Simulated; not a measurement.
# Magnetic state of GdMg3 from several starts

Does GdMg3 prefer parallel or opposed moments?

Method: PBEsol with U = 6 eV on Gd f; plane-wave spin-polarised DFT, collinear, default PAW files, self-consistent single point.

**1. Starting point**

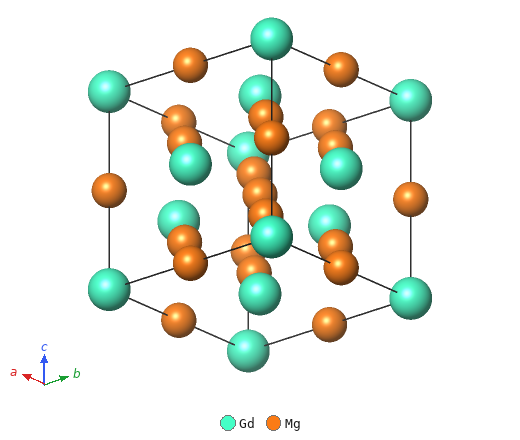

The starting structure, seen from a free direction (gadolinium teal, magnesium orange). This picture shows the conventional cell, with its axes. Some periodic images of atoms are drawn too.

**2. Order 1, typed as ferro +**

The first start has every moment pointing the same way.

File input.yaml:

```yaml
crystal:
  lattice:
    - [0.0, 3.655, 3.655]
    - [3.655, 0.0, 3.655]
    - [3.655, 3.655, 0.0]
  atoms:
    - { symbol: Gd, position: [0.0, 0.0, 0.0], spin: 7.0 }
    - { symbol: Mg, position: [0.5, 0.5, 0.5] }
    - { symbol: Mg, position: [0.25, 0.25, 0.25] }
    - { symbol: Mg, position: [0.75, 0.75, 0.75] }
magnetization:
  spin_polarized: true
kpoints:
  mp_grid: { grid: [10, 10, 10] }
hamiltonian:
  xc: pbesol
  hubbard:
    sites: [{ species: Gd, l: f, u_eff: 6.0 }]
    projectors: ortho-atomic
scf:
  occupations: { method: fermi_dirac, width: 0.1 }
  lower_state_search: "off"
checkpoint:
  write: ground.run
  compress: false
  write_wavefunctions: false
  write_every: 100000
```

Started as:

```bash
dft run input.yaml --threads 4 --pin off --max-ram 8192MiB --backend cpu --events-out ev --progress --plain --runs-dir out
```

Numbers of over 12 decimals in the logs are rounded to 6 here.

What it wrote:

```text
Engine: dft, aarch64-unknown-linux-gnu
Pseudopotentials: kind: paw
Pseudopotential: Gd, paw, valence charge 18, recommended cutoff 420 eV (normal), Gd.paw
Pseudopotential: Mg, paw, valence charge 10, recommended cutoff 420 eV (normal), Mg.paw
Functional definition: PBEsol
  exchange = pbesol_x
  correlation = pbesol_c
Crystal: 4 atoms, lattice volume = 97.654 Å³
Basis set: ecut = 420 eV, 1917 PW (Γ)
Bands: 33, of which v1, the nominal top of the filled ones, is band 24 counted from 1 (23 counted from 0)
Symmetry: 48 space group operations
Space group: Fm-3m (ITA 225), of the structure as read, at distance tolerance 4.6e-5 Å
Magnetic group: BNS 225.116 (UNI 1618), of the structure as read, at distance tolerance 4.6e-5 Å
k-points: 47 of 1000
Non-local potential: Gd, projectors of the file, l = 0: 3, l = 1: 2, l = 2: 2, l = 3: 3
Non-local potential: Mg, projectors of the file, l = 0: 3, l = 1: 2, l = 2: 1
PAW form: soft (Blöchl's): semilocal exchange-correlation on the pseudo side does not see the compensation charge
PAW frozen core: Gd, regenerated for the run's functional, and the local potential with it (the file was generated under x = pbe(κ = 0.804, μ = 0.219515), c = pbe(β = 0.066725))
PAW frozen core: Mg, regenerated for the run's functional, and the local potential with it (the file was generated under x = pbe(κ = 0.804, μ = 0.219515), c = pbe(β = 0.066725))
PAW one-centre angular grid: Gd, 590 points (default); XC on 64 Gauss nodes
PAW one-centre angular grid: Mg, 110 points (default); XC on 64 Gauss nodes
Initial density: superposition of atomic densities (chi_scale 0.1, normalization cell)
Starting moments: Σ|m| = 7 μB on 1 of 4 sites
Initial wavefunctions: pseudopotential atomic-orbital guess
Functional: x = pbesol(κ = 0.804, μ = 0.123457), c = pbesol(β = 0.046)
iter 1 solved again at ethr=2.72e-3 eV; its pass at ethr=3.10e-3 eV (dr2=1.31e0 eV) is discarded
SCF iter   1: F=—  HF=-14961.919212 eV  |F-HF|=—  |Δ(HF+E_count)|=         —  Δρ=1.75e-1 (↑1.38e-1 ↓1.75e-1)  dr2=1.31e0  dr2_m=2.19e1  M=7.752 μB ∫|m|=7.816 μB  β_m=1.00  ethr=2.72e-3  ⟨swp⟩=1.0  Hψ=16214  notcnv=0
preconditioner: auto → Kerker (q_TF=auto, 2.424 Å⁻¹)  [metal: Δε(μ)=0.009 eV  Ē_g=6.366 eV  σ=0.100 eV  W_gap=0.02  n_scr=14 (ndim 8)  ℏωp=15.0 eV  f_vac=0.000  D(μ)=1.79/eV (n_scr^D=14)]
spin=Collinear: Kerker preconditioning applied to the charge; magnetization (m = ρ↑ − ρ↓) channel mixes plain (no charge-response kernel on spin).
SCF iter   2: F=—  HF=-14958.081696 eV  |F-HF|=—  |Δ(HF+E_count)|=    3.84e0  Δρ=2.40e-2 (↑6.63e-3 ↓2.40e-2)  dr2=5.64e-1  dr2_m=1.31e-1  M=7.532 μB ∫|m|=7.635 μB  β_m=0.30  ethr=2.72e-3  ⟨swp⟩=2.7  Hψ=6032  notcnv=0
SCF iter   3: F=—  HF=-14961.523509 eV  |F-HF|=—  |Δ(HF+E_count)|=    3.44e0  Δρ=1.23e-2 (↑1.15e-2 ↓1.23e-2)  dr2=6.04e-2  dr2_m=1.17e-1  M=7.515 μB ∫|m|=7.617 μB  β_m=1.00  ethr=1.18e-3  ⟨swp⟩=2.9  Hψ=6457  notcnv=0
SCF iter   4: F=—  HF=-14962.736729 eV  |F-HF|=—  |Δ(HF+E_count)|=    1.21e0  Δρ=1.86e-3 (↑1.86e-3 ↓1.27e-3)  dr2=5.86e-3  dr2_m=5.50e-4  M=7.437 μB ∫|m|=7.534 μB  β_m=0.30  ethr=1.26e-4  ⟨swp⟩=2.9  Hψ=6507  notcnv=0
SCF iter   5: F=—  HF=-14963.572976 eV  |F-HF|=—  |Δ(HF+E_count)|=   8.36e-1  Δρ=2.61e-3 (↑2.61e-3 ↓1.82e-3)  dr2=6.77e-3  dr2_m=9.88e-4  M=7.429 μB ∫|m|=7.523 μB  β_m=0.30  ethr=1.22e-5  ⟨swp⟩=2.0  Hψ=5493  notcnv=0
SCF iter   6: F=—  HF=-14963.967403 eV  |F-HF|=—  |Δ(HF+E_count)|=   3.94e-1  Δρ=1.21e-3 (↑1.21e-3 ↓8.80e-4)  dr2=4.39e-4  dr2_m=7.97e-4  M=7.420 μB ∫|m|=7.511 μB  β_m=0.30  ethr=1.22e-5  ⟨swp⟩=2.0  Hψ=5848  notcnv=0
SCF iter   7: F=—  HF=-14964.162828 eV  |F-HF|=—  |Δ(HF+E_count)|=   1.95e-1  Δρ=9.47e-4 (↑9.47e-4 ↓9.09e-4)  dr2=2.79e-4  dr2_m=6.77e-4  M=7.413 μB ∫|m|=7.503 μB  β_m=0.30  ethr=9.15e-7  ⟨swp⟩=2.0  Hψ=5576  notcnv=0
Mixer restart at iter 7: flushing history
spin-set hold released at iteration 7 (site moments contracting): the magnetisation degrees of freedom join the quasi-Newton model from the next iteration; the mixer history was flushed
SCF iter   8: F=—  HF=-14964.260828 eV  |F-HF|=—  |Δ(HF+E_count)|=   9.80e-2  Δρ=8.99e-4 (↑7.94e-4 ↓8.99e-4)  dr2=2.07e-4  dr2_m=5.78e-4  M=7.408 μB ∫|m|=7.496 μB  β_m=0.65  ethr=5.81e-7  ⟨swp⟩=2.0  Hψ=5587  notcnv=0
SCF iter   9: F=—  HF=-14964.359176 eV  |F-HF|=—  |Δ(HF+E_count)|=   9.83e-2  Δρ=7.03e-4 (↑7.03e-4 ↓2.18e-4)  dr2=2.35e-4  dr2_m=1.87e-4  M=7.393 μB ∫|m|=7.476 μB  β_m=0.66  ethr=4.32e-7  ⟨swp⟩=3.0  Hψ=6735  notcnv=0
SCF iter  10: F=—  HF=-14964.359122 eV  |F-HF|=—  |Δ(HF+E_count)|=   5.45e-5  Δρ=1.34e-4 (↑1.34e-4 ↓1.20e-4)  dr2=4.41e-6  dr2_m=1.35e-5  M=7.394 μB ∫|m|=7.476 μB  β_m=0.71  ethr=4.32e-7  ⟨swp⟩=2.0  Hψ=5619  notcnv=0
SCF iter  11: F=—  HF=-14964.359127 eV  |F-HF|=—  |Δ(HF+E_count)|=   5.31e-6  Δρ=9.79e-5 (↑9.79e-5 ↓2.71e-5)  dr2=8.92e-6  dr2_m=2.84e-6  M=7.393 μB ∫|m|=7.475 μB  β_m=0.76  ethr=9.18e-9  ⟨swp⟩=2.0  Hψ=5178  notcnv=0
SCF iter  12: F=—  HF=-14964.359126 eV  |F-HF|=—  |Δ(HF+E_count)|=   9.20e-7  Δρ=2.80e-5 (↑2.80e-5 ↓9.59e-6)  dr2=9.99e-7  dr2_m=2.42e-7  M=7.393 μB ∫|m|=7.475 μB  β_m=0.86  ethr=9.18e-9  ⟨swp⟩=2.0  Hψ=4642  notcnv=0
SCF iter  13: F=-14964.359126 eV  HF=-14964.359126 eV  |F-HF|=4.20e-8  |Δ(HF+E_count)|=   1.57e-7  Δρ=4.80e-6 (↑4.80e-6 ↓2.67e-6)  dr2=4.07e-8  dr2_m=9.39e-9  M=7.393 μB ∫|m|=7.475 μB  ethr=2.08e-10  ⟨swp⟩=2.0  Hψ=9068  notcnv=0
SCF 1 converged in 13 iterations: F = -14964.359126 eV  dr2 = 4.07e-8
  greatest PAW one-centre occupation: 1.000 electrons in one spin orbital (limit 2), on the Mg atom at site 3 (counted from 0), in its partial waves of l = 0
SCF converged after 13 iterations
Magnetization: 7.3929 μB (27.6964 up, 20.3036 down)
Absolute magnetization: 7.4753 μB (∫|ρ↑−ρ↓|, with the PAW one-centre terms)
Spin contamination: 0.0284 ħ² per cell (⟨S²⟩ above its minimum at these occupations)
Per-site moments (μB) at R_I (Å): [(7.194144, 1.305696), (-0.025083, 1.305696), (0.017166, 1.305696), (0.017166, 1.305696)]
Free energy (F): -14964.359126 eV
Harris-Foulkes:  -14964.359126 eV  (|F-HF|=4.20e-8)
Internal energy: -14964.297937 eV  (E = F + TS)
E sigma→0 (E₀):  -14964.328532 eV
Entropy (-TS):   -0.061189 eV (-15.297 meV/atom)
Fermi energy:    8.022278 eV
--- Per-component energies (eV) ---
  E_band       = -1124.629640
  E_kinetic    = 630.761439
  E_local      = -6962.228980  (includes V_loc(G=0)·N_el)
  E_nonlocal   = 576.311876
  E_hartree    = 2598.486873
  E_xc         = -317.160915
  E_vxc        = -363.264883  (∫ρ·V_xc dr)
  E_hubbard    = 0.045500  (on-site DFT+U / exact-exchange correction)
  E_vhub       = -20.919511  (the Hubbard potential's part of the band-sum identity)
  E_paw        = -7187.834593  (= ΣΔE_a)
  E_vpaw       = -182.268272  (= ΣTr[D̂ρ^β])
  E_aug_tail   = -0.000005  (compensation charges beyond the density's cutoff)
  E_ewald      = -4303.516889
  E_core_change = 0.837758  (= ΣΔE_core)
  E_smearing   = -0.061189  (= −TS)
  E_closure    = -0.000000  (closes the sum)
  Σ components = -14964.359126   (vs F -14964.359126, Δ=0.00e0)
Occupation matrices written to <dir>
```

The job ended after 6.6 s (4 threads of Arm Neoverse V1, shared host; peak memory 0.56 GiB; 25 s of CPU time).

The column dr2 measures how far the density is from self-consistency, as an energy; F and HF (Harris–Foulkes) agree once it is small.

Site moment by atom:

```
atom  site moment (μB)
 Gd1              7.19
 Mg2             -0.03
 Mg3              0.02
 Mg4              0.02
```

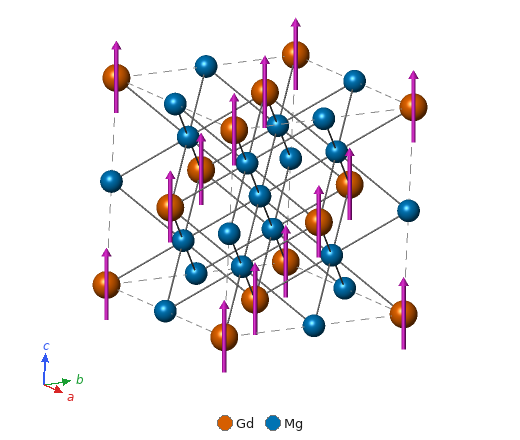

Site moment as arrows, the longest 7.19 μB. Up and down stand for the sign. Arrows give size and sign along the axis of quantisation, drawn up and down the page. Some periodic images of atoms are drawn too.

The run ends ferromagnetic, with moments up to 7.19 μB.

**3. Order 2, typed as antiferro q=(0,1/2,1/2) +−**

Wavevectors q are in fractions of the reciprocal vectors of the first cell as typed.

Now an order with opposed moments, at the same cutoff and smearing.

The cell is doubled to 8 atoms to hold this order.

input.yaml, the sections that differ from step 2:

```yaml
crystal:
  lattice:
    - [0.0, 3.655, 3.655]
    - [7.31, 0.0, 7.31]
    - [7.31, 3.655, 3.655]
  atoms:
    - { symbol: Gd, position: [0.0, 0.0, 0.0], spin: 7.0 }
    - { symbol: Gd, position: [0.0, 0.5, 0.0], spin: -7.0 }
    - { symbol: Mg, position: [0.5, 0.0, 0.5] }
    - { symbol: Mg, position: [0.5, 0.5, 0.5] }
    - { symbol: Mg, position: [0.25, 0.0, 0.25] }
    - { symbol: Mg, position: [0.25, 0.5, 0.25] }
    - { symbol: Mg, position: [0.75, 0.0, 0.75] }
    - { symbol: Mg, position: [0.75, 0.5, 0.75] }
kpoints:
  mp_grid: { grid: [10, 5, 10] }
# magnetization, hamiltonian, scf, checkpoint: as in step 2
```

What it wrote:

```text
basis.fft_grid_basis auto: the FFT boxes are laid along the combinations [[1, 0, 0], [0, 1, -1], [-1, 0, 1]] of the cell's own vectors, 5.169, 5.169 and 7.310 Å long. The dense box has 36×36×50 points. Along the cell's own vectors, as sized, it would have 36×72×60, 2.40 times as many. basis.fft_grid_basis: typed keeps the cell's own vectors: state it where this run's energies or levels are differenced outside the engine with another run's, or held beside a run that keeps those vectors.
[...]
Crystal: 8 atoms, lattice volume = 195.309 Å³
Basis set: ecut = 420 eV, 3841 PW (Γ), FFT grids on a1, a2−a3, −a1+a3
Bands: 66, of which v1, the nominal top of the filled ones, is band 48 counted from 1 (47 counted from 0)
Symmetry: 16 space group operations
[...]
k-points: 63 of 500
[...]
Starting moments: Σ|m| = 14 μB on 2 of 8 sites
Starting magnetic order: antiferromagnet; a translation exchanges its spin sublattices: spin-degenerate at every k-point
[...]
SCF iter  14: F=-29928.761042 eV  HF=-29928.761042 eV  |F-HF|=1.71e-10  |Δ(HF+E_count)|=   2.04e-7  Δρ=1.08e-6 (↑1.08e-6 ↓1.08e-6)  dr2=6.96e-9  dr2_m=1.18e-9  M=0.000 μB ∫|m|=15.455 μB  ethr=1.04e-10  ⟨swp⟩=3.6  Hψ=8965  notcnv=0
SCF 1 converged in 14 iterations: F = -29928.761042 eV  dr2 = 6.96e-9
[...]
SCF converged after 14 iterations
Magnetization: 0.0000 μB (48.0000 up, 48.0000 down)
Absolute magnetization: 15.4565 μB (∫|ρ↑−ρ↓|, with the PAW one-centre terms)
[...]
Per-site moments (μB) at R_I (Å): [(7.268221, 1.305696), (-7.268221, 1.305696), (0.000772891, 1.305696), (-0.000772891, 1.305696), (5.789519314535868e-16, 1.305696), (-5.06855792035137e-16, 1.305696), (-4.3043064806563186e-16, 1.305696), (6.228481902476469e-16, 1.305696)]
Free energy (F): -29928.761042 eV
[...]
Internal energy: -29928.628310 eV  (E = F + TS)
E sigma→0 (E₀):  -29928.694676 eV
Entropy (-TS):   -0.132732 eV (-16.591 meV/atom)
Fermi energy:    8.032345 eV
[...]
Occupation matrices written to <dir>
```

Wall time 23 s (4 threads); peak memory 1.5 GiB; 90 s of CPU time.

Site moment by atom:

```
atom  site moment (μB)
 Gd1              7.27
 Gd2             -7.27
 Mg3              0.00
 Mg4              0.00
 Mg5              0.00
 Mg6              0.00
 Mg7              0.00
 Mg8              0.00
```

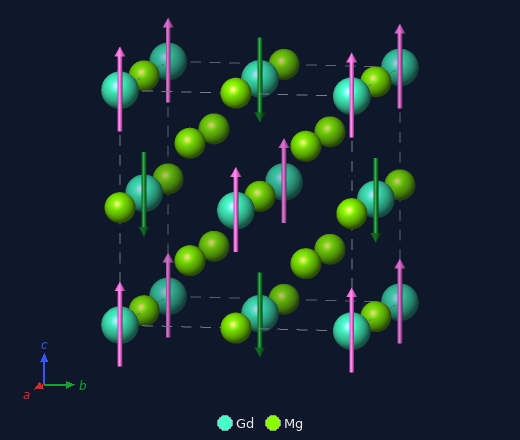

Site moment as arrows, the longest 7.27 μB. Up and down stand for the sign. Arrows give size and sign along the axis of quantisation, drawn up and down the page. The two directions have two colours. Some periodic images of atoms are drawn too.

The run ends antiferromagnetic, with moments up to 7.27 μB, 5.35 meV an atom below the first run in free energy.

**4. Run 3 (antiferro q=(0,0,1/2) +−)**

A self-consistent run from these starting moments shows which magnetic state they lead to.

This order needs a doubled cell of 8 atoms.

This run holds the same structure in another cell (b 10.338 → 5.169 Å, c 8.953 → 10.338 Å, α 30.0 → 60.0°, β 54.7 → 60.0°).

input.yaml, the sections that differ from step 3:

```yaml
crystal:
  lattice:
    - [0.0, 3.655, 3.655]
    - [3.655, 0.0, 3.655]
    - [7.31, 7.31, 0.0]
  atoms:
    - { symbol: Gd, position: [0.0, 0.0, 0.0], spin: 7.0 }
    - { symbol: Gd, position: [0.0, 0.0, 0.5], spin: -7.0 }
    - { symbol: Mg, position: [0.5, 0.5, 0.25] }
    - { symbol: Mg, position: [0.5, 0.5, 0.75] }
    - { symbol: Mg, position: [0.25, 0.25, 0.125] }
    - { symbol: Mg, position: [0.25, 0.25, 0.625] }
    - { symbol: Mg, position: [0.75, 0.75, 0.375] }
    - { symbol: Mg, position: [0.75, 0.75, 0.875] }
kpoints:
  mp_grid: { grid: [10, 10, 5] }
# magnetization, hamiltonian, scf, checkpoint: as in step 3
```

What it wrote:

```text
[...]
Crystal: 8 atoms, lattice volume = 195.309 Å³
Basis set: ecut = 420 eV, 3833 PW (Γ)
Bands: 66, of which v1, the nominal top of the filled ones, is band 48 counted from 1 (47 counted from 0)
Symmetry: 12 space group operations
[...]
k-points: 58 of 500
[...]
Starting moments: Σ|m| = 14 μB on 2 of 8 sites
[...]
Free energy (F): -29928.772219 eV
[...]
Internal energy: -29928.643194 eV  (E = F + TS)
E sigma→0 (E₀):  -29928.707707 eV
Entropy (-TS):   -0.129025 eV (-16.128 meV/atom)
Fermi energy:    8.030029 eV
[...]
Occupation matrices written to <dir>
[key lines of the parts left out:]
SCF converged after 14 iterations
Magnetization: 0.0000 μB (48.0000 up, 48.0000 down)
```

Run time: 18 s. Hardware: 4 threads; peak memory 1.4 GiB; 71 s of CPU time.

Site moment by atom:

```
atom  site moment (μB)
 Gd1              7.29
 Gd2             -7.29
 Mg3              0.00
 Mg4              0.00
 Mg5              0.01
 Mg6             -0.01
 Mg7             -0.01
 Mg8              0.01
```

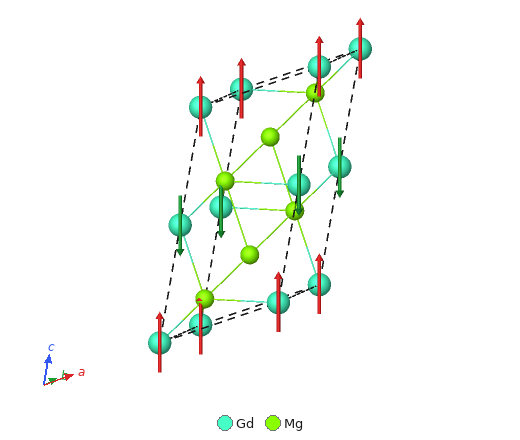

Site moment as arrows, the longest 7.29 μB. Up and down stand for the sign. Arrows give size and sign along the axis of quantisation, drawn up and down the page. The two directions have two colours. Some periodic images of atoms are drawn too.

The run ends antiferromagnetic, with moments up to 7.29 μB, 6.75 meV an atom below the first run in free energy.

**5. Ranking**

Lowest of the starts tried; no proof of the ground state. Ranking, by row:

```
               typed order        final state  order kept  energy over the lowest (meV an atom)  energy (meV a magnetic atom)  largest moment (μB)  net moment (μB a cell)  atoms
  antiferro q=(0,0,1/2) +-  antiferromagnetic         yes                                     0                             0                7.286                       0      8
antiferro q=(0,1/2,1/2) +-  antiferromagnetic         yes                                 1.397                         5.588                7.268                       0      8
                   ferro +      ferromagnetic         yes                                 6.746                         26.98                7.194                   7.393      4
```

**6. Against a Heisenberg model**

Couplings from a run on the lowest state (constrained moments), the nearest shells, then any above a tenth of the largest J:

```
 pair  distance (Å)  mean J (meV)  range within the shell (meV)
Gd–Gd          5.17         -1.96                             0
Gd–Gd          7.31        -0.970                             0
Gd–Gd          8.95         0.321                         0.043
```

With E = −Σ J e·e over ordered pairs, summed pair by pair out to 10.34 Å, the orders cost (meV a magnetic atom):

```
               typed order  self-consistent  from the couplings
  antiferro q=(0,0,1/2) +-              0.0                 0.0
antiferro q=(0,1/2,1/2) +-              5.6                 6.6
                   ferro +             27.0                27.8
```

**7. What came out**

```json
{
  "lowest state found": "antiferromagnetic (typed antiferro q=(0,0,1/2) +−)",
  "largest site moment in that state": "7.29 μB",
  "net moment a cell in that state": "0 μB",
  "next state": "antiferromagnetic, 5.59 meV a magnetic atom higher"
}
```

Of the runs that finished, the antiferromagnetic state from the start «antiferro q=(0,0,1/2) +−» lies lowest, with moments up to 7.29 μB, 5.6 meV a magnetic atom below the next, another antiferromagnetic state. The moments on Gd change by no more than 2 % between the orders, so they keep their size. The couplings rank the orders as the self-consistent runs do; the largest miss is 1.02 meV, on an order at 5.59 meV. These are free energies at a smearing of 0.1 eV; extrapolated to zero width the step to the next state is 6.52 meV a magnetic atom.

Caveats: Only free energies at a smearing of 0.1 eV are compared; with states at the Fermi level the differences shift at zero width. Only 3 distinct collinear end states were compared; further patterns, canted and longer-period orders are not in the ranking. The cell is a database entry; whether it is the phase that this substance takes at low temperature was not checked, so the results belong to this structure alone. The program's own search for lower states was off in the run that this rests on. The 4f shell is half filled, so it carries no orbital moment to first order.

[Logs and program files are shortened in this print: banners, set-up blocks, solver, clock and traceback lines can be left out without a mark of their own.]

[Logs are printed without paths, hosts, clocks, repeated set-up lines and the standing remarks that a program may print on its own settings, such as how far it seeks lower states.]

[Hosts, paths, dates, database ids (printed as entryN), source tags and the programs' standing remarks are cut or masked in the printed files.]

[Where a cell is said to come from a database of computed structures, the database is the Materials Project.]
